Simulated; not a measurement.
# ZnAu: single points about a listed cell, part 2 of 2

Aim: see how energy, forces, stress and gap of ZnAu answer to moves of single atoms, swapped elements, distortions that keep the symmetry. Nothing is relaxed unless a step says so.

DFT PBE, scalar-relativistic, plane waves, PAW. The steps go on from the part before.

### Step 6. A distortion that keeps the symmetry

What differs from the listed cell: strain xx, yy, zz, yz, xz, xy = +4.0, +4.0, +4.0, +0.0, +0.0, +0.0 %.

File input.yaml:

```yaml
crystal:
  lattice:
    - [3.27398145, 0.0, 0.0]
    - [0.0, 3.27398145, 0.0]
    - [0.0, 0.0, 3.27398145]
  atoms:
    - { symbol: Zn, position: [0.5, 0.5, 0.5] }
    - { symbol: Au, position: [0.0, 0.0, 0.0] }
basis:
  ecutwfc: 420
kpoints:
  mp_grid: { grid: [14, 14, 14] }
hamiltonian:
  xc: pbe
scf:
  occupations: { method: gaussian, width: 0.1 }
output:
  forces: true
  stress: true
  eigenvalues: true
  write_density: true
  write_potential: true
  elf: true
  volumetric_format: npy
```

Launch:

```
$ dft run input.yaml --threads 1 --pin off --max-ram 1331MiB --backend cpu --events-out ev --progress --plain --runs-dir out
```

Standard output, shortened:

```text
Warning: RAYON_NUM_THREADS=1 ignored (pool sized by the plan → 1); use --threads N
[...]
Pseudopotentials: kind: paw
Pseudopotential: Zn, paw, valence charge 12, recommended cutoff 420 eV (normal), Zn.paw
Pseudopotential: Au, paw, valence charge 19, recommended cutoff 420 eV (normal), Au.paw
Functional definition: PBE
[...]
Crystal: 2 atoms, lattice volume = 35.094 Å³
Basis set: ecut = 420 eV, 691 PW (Γ), exchange–correlation on 48×48×48 points (8 copies of the dense FFT grid, shifted against one another)
Bands: 20, of which v1, the nominal top of the filled ones, is band 16 counted from 1 (15 counted from 0)
Symmetry: 48 space group operations
Space group: Pm-3m (ITA 221), of the structure as read, at distance tolerance 3.3e-5 Å
k-points: 120 of 2744
[...]
SCF iter   1: F=—  HF=-16468.709411 eV  |F-HF|=—  |Δ(HF+E_count)|=         —  Δρ=1.37e-3  dr2=6.93e-4  ethr=1.77e-3  ⟨swp⟩=5.2  Hψ=10046  notcnv=0
[...]
SCF iter   6: F=-16468.710374 eV  HF=-16468.710374 eV  |F-HF|=2.41e-9  |Δ(HF+E_count)|=   3.05e-8  Δρ=5.30e-6  dr2=5.27e-9  ethr=3.23e-10  ⟨swp⟩=9.3  Hψ=15741  notcnv=0
[...]
SCF converged after 6 iterations
Free energy (F): -16468.710374 eV
[...]
E sigma→0 (E₀):  -16468.708739 eV
Entropy (-TS):   -0.003270 eV (-1.635 meV/atom)
Fermi energy:    14.548889 eV
[...]
--- Forces (eV/Å), atoms counted from 1 ---
  atom   1  Zn     0.00000000    -0.00000000     0.00000000
  atom   2  Au     0.00000000    -0.00000000     0.00000000
[...]
--- Stress (GPa, compression-positive) ---
       -7.519238       0.000000      -0.000000
       -0.000000      -7.519238       0.000000
        0.000000       0.000000      -7.519238
  P = ⅓ Tr σ = -7.5192 GPa (-75.192 kbar)
--- Band table (eV; the first three rows and the last of 120) ---
  k-point 0: bands = ["-91.2196", "-42.6388", "-42.6388", "-42.6388", "5.0100", "6.9475", "6.9475", "7.4060", "7.4060", "7.4060", "9.6010", "9.6010", "11.0485", "11.0485", "11.0485", "19.3917", "19.3917", "19.3917", "22.0182", "25.8641"]
[...]
```

Run time: 6.4 s. Hardware: 1 thread of an Arm CPU, shared host; peak memory 0.34 GiB.

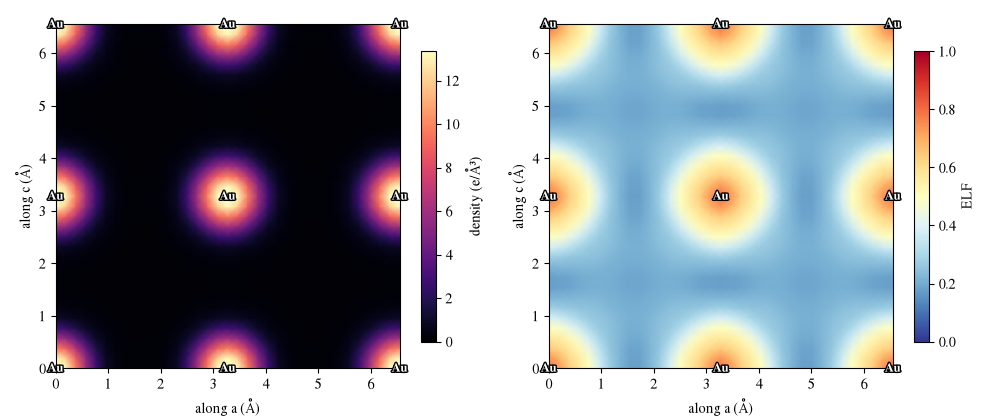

Density (left) and ELF (right) in a lattice plane of the grid's cell (edges 3.27 and 3.27 Å, at 0.000 of the third edge), which holds Au. Only atoms in the plane are labelled; the density scale stops at 13.34 e/Å³. Both are smooth fields of the valence electrons: close to the nuclei they are not physical.

### Step 7. Changed: xc pbesol, dispersion d3bjatm, ecutwfc left out

File input.yaml:

```yaml
crystal:
  lattice:
    - [3.27398145, 0.0, 0.0]
    - [0.0, 3.27398145, 0.0]
    - [0.0, 0.0, 3.27398145]
  atoms:
    - { symbol: Zn, position: [0.5, 0.5, 0.5] }
    - { symbol: Au, position: [0.0, 0.0, 0.0] }
kpoints:
  mp_grid: { grid: [14, 14, 14] }
hamiltonian:
  xc: pbesol
  dispersion: d3bjatm
scf:
  occupations: { method: gaussian, width: 0.1 }
output:
  forces: true
  eigenvalues: true
  stress: true
```

Launch:

```
$ dft run input.yaml --threads 1 --pin off --max-ram 1331MiB --backend cpu --events-out ev --progress --plain --runs-dir out
```

Standard output, shortened:

```text
Warning: RAYON_NUM_THREADS=1 ignored (pool sized by the plan → 1); use --threads N
[...]
Pseudopotentials: kind: paw
Pseudopotential: Zn, paw, valence charge 12, recommended cutoff 420 eV (normal), Zn.paw
Pseudopotential: Au, paw, valence charge 19, recommended cutoff 420 eV (normal), Au.paw
Functional definition: PBEsol
[...]
Crystal: 2 atoms, lattice volume = 35.094 Å³
Basis set: ecut = 420 eV, 691 PW (Γ), exchange–correlation on 48×48×48 points (8 copies of the dense FFT grid, shifted against one another)
Bands: 20, of which v1, the nominal top of the filled ones, is band 16 counted from 1 (15 counted from 0)
Symmetry: 48 space group operations
Space group: Pm-3m (ITA 221), of the structure as read, at distance tolerance 3.3e-5 Å
k-points: 120 of 2744
[...]
SCF iter   1: F=—  HF=-16289.016867 eV  |F-HF|=—  |Δ(HF+E_count)|=         —  Δρ=4.66e-3  dr2=5.66e-3  ethr=1.77e-3  ⟨swp⟩=5.2  Hψ=10008  notcnv=0
[...]
SCF iter   6: F=-16289.016062 eV  HF=-16289.016062 eV  |F-HF|=1.17e-8  |Δ(HF+E_count)|=   5.01e-7  Δρ=1.79e-5  dr2=4.12e-8  ethr=3.23e-10  ⟨swp⟩=4.4  Hψ=11140  notcnv=0
[...]
SCF converged after 6 iterations
Free energy (F): -16289.016062 eV
[...]
E sigma→0 (E₀):  -16289.014427 eV
Entropy (-TS):   -0.003271 eV (-1.635 meV/atom)
Fermi energy:    14.343221 eV
[...]
--- Forces (eV/Å), atoms counted from 1 ---
  atom   1  Zn     0.00000000    -0.00000000     0.00000000
  atom   2  Au    -0.00000000     0.00000000    -0.00000000
[...]
--- Stress (GPa, compression-positive) ---
      -16.581089       0.000000       0.000000
        0.000000     -16.581089       0.000000
        0.000000       0.000000     -16.581089
  P = ⅓ Tr σ = -16.5811 GPa (-165.811 kbar)
--- Band table (eV; the first three rows and the last of 120) ---
  k-point 0: bands = ["-91.4474", "-42.8158", "-42.8158", "-42.8158", "4.7880", "6.7928", "6.7928", "7.2566", "7.2566", "7.2566", "9.4339", "9.4339", "10.8846", "10.8846", "10.8846", "19.1665", "19.1665", "19.1665", "21.8099", "25.6655"]
[...]
```

Wall time 5 s (1 thread of an Arm CPU, shared host); peak memory 0.35 GiB.

```csv
run,ending,energy change,pressure (GPa),gap (eV),force (eV/Å),cycles,time
step 6,converged,-,-7.5,0.00,0.00,6,6.4 s
variant,converged,not comparable,-16.6,0.00,0.00,6,5 s
```

After a change of functional the difference of the totals has no physical meaning; the pressure goes from -7.5 to -16.6 GPa. The dispersion term changed too.

### Step 8. A change within the space group

Against the listed cell: strain xx, yy, zz, yz, xz, xy = +4.1, +4.1, +4.1, +0.0, +0.0, +0.0 %.

File input.yaml:

```yaml
crystal:
  lattice:
    - [3.27659346, 0.0, 0.0]
    - [0.0, 3.27659346, 0.0]
    - [0.0, 0.0, 3.27659346]
  atoms:
    - { symbol: Zn, position: [0.5, 0.5, 0.5] }
    - { symbol: Au, position: [0.0, 0.0, 0.0] }
basis:
  ecutwfc: 420
kpoints:
  mp_grid: { grid: [14, 14, 14] }
hamiltonian:
  xc: pbe
scf:
  occupations: { method: gaussian, width: 0.1 }
output:
  forces: true
  stress: true
  eigenvalues: true
```

Launch:

```
$ dft run input.yaml --threads 1 --pin off --max-ram 1331MiB --backend cpu --events-out ev --progress --plain --runs-dir out
```

Standard output, shortened:

```text
Warning: RAYON_NUM_THREADS=1 ignored (pool sized by the plan → 1); use --threads N
[...]
Pseudopotentials: kind: paw
Pseudopotential: Zn, paw, valence charge 12, recommended cutoff 420 eV (normal), Zn.paw
Pseudopotential: Au, paw, valence charge 19, recommended cutoff 420 eV (normal), Au.paw
Functional definition: PBE
[...]
Crystal: 2 atoms, lattice volume = 35.178 Å³
Basis set: ecut = 420 eV, 691 PW (Γ), exchange–correlation on 48×48×48 points (8 copies of the dense FFT grid, shifted against one another)
Bands: 20, of which v1, the nominal top of the filled ones, is band 16 counted from 1 (15 counted from 0)
Symmetry: 48 space group operations
Space group: Pm-3m (ITA 221), of the structure as read, at distance tolerance 3.3e-5 Å
k-points: 120 of 2744
[...]
SCF iter   1: F=—  HF=-16468.705416 eV  |F-HF|=—  |Δ(HF+E_count)|=         —  Δρ=1.36e-3  dr2=6.93e-4  ethr=1.77e-3  ⟨swp⟩=5.2  Hψ=10043  notcnv=0
[...]
SCF iter   6: F=-16468.706379 eV  HF=-16468.706379 eV  |F-HF|=2.32e-9  |Δ(HF+E_count)|=   3.31e-8  Δρ=5.48e-6  dr2=5.31e-9  ethr=3.23e-10  ⟨swp⟩=5.8  Hψ=9671  notcnv=0
[...]
SCF converged after 6 iterations
Free energy (F): -16468.706379 eV
[...]
E sigma→0 (E₀):  -16468.704742 eV
Entropy (-TS):   -0.003272 eV (-1.636 meV/atom)
Fermi energy:    14.501171 eV
[...]
--- Forces (eV/Å), atoms counted from 1 ---
  atom   1  Zn     0.00000000    -0.00000000     0.00000000
  atom   2  Au    -0.00000000    -0.00000000     0.00000000
[...]
--- Stress (GPa, compression-positive) ---
       -7.688769       0.000000       0.000000
        0.000000      -7.688769       0.000000
        0.000000       0.000000      -7.688769
  P = ⅓ Tr σ = -7.6888 GPa (-76.888 kbar)
--- Band table (eV; the first three rows and the last of 120) ---
  k-point 0: bands = ["-91.2593", "-42.6785", "-42.6785", "-42.6785", "4.9831", "6.9085", "6.9085", "7.3631", "7.3631", "7.3631", "9.5630", "9.5630", "11.0056", "11.0056", "11.0056", "19.3412", "19.3412", "19.3412", "21.9440", "25.8019"]
[...]
```

It took 4.5 s on 1 thread of an Arm CPU, shared host; peak memory 0.35 GiB.

### Step 9. All points side by side

This closing draws on all 2 parts.

```
step                                                case  energy (meV/atom)  pressure (GPa)  largest force (eV/Å)  gap on the mesh (eV)
                                listed cell, run earlier                  0             4.8                  0.00                  0.00
   3  substitution of an element, cell strained: Zn → Mg                n/a             2.7                  0.00                  0.00
   5                                      one atom moved              +4.0*             5.3                  0.34                  0.00
   6                a distortion that keeps the symmetry              +26.4            -7.5                  0.00                  0.00
   8                     a change within the space group              +28.3            -7.7                  0.00                  0.00
```

Energies are counted from the listed cell, with the smearing taken to zero; a star marks another k mesh, which can shift energies by itself, so starred rows don't rank against the others. Other atoms or functionals have another zero of energy (n/a). A gap of 0.00 means none on the mesh at this level.

**Reading.** At the listed geometry the pressure is 4.8 GPa and the largest force 0.00 eV/Å: not this functional's equilibrium. No comparable point lies below the listed cell. The costliest is step 8, at 28 meV/atom. Among the distorted cells of the listed formula and level the largest force, 0.34 eV/Å, comes in step 5, shared by 2 atoms. The distorted cells of the listed formula and level show no gap on the mesh. Spin-orbit coupling is left out for Au.

Hardware used for the timed runs behind this: one thread of Arm Neoverse V1 (where recorded). Some machines were shared with other jobs. The program was a development build.
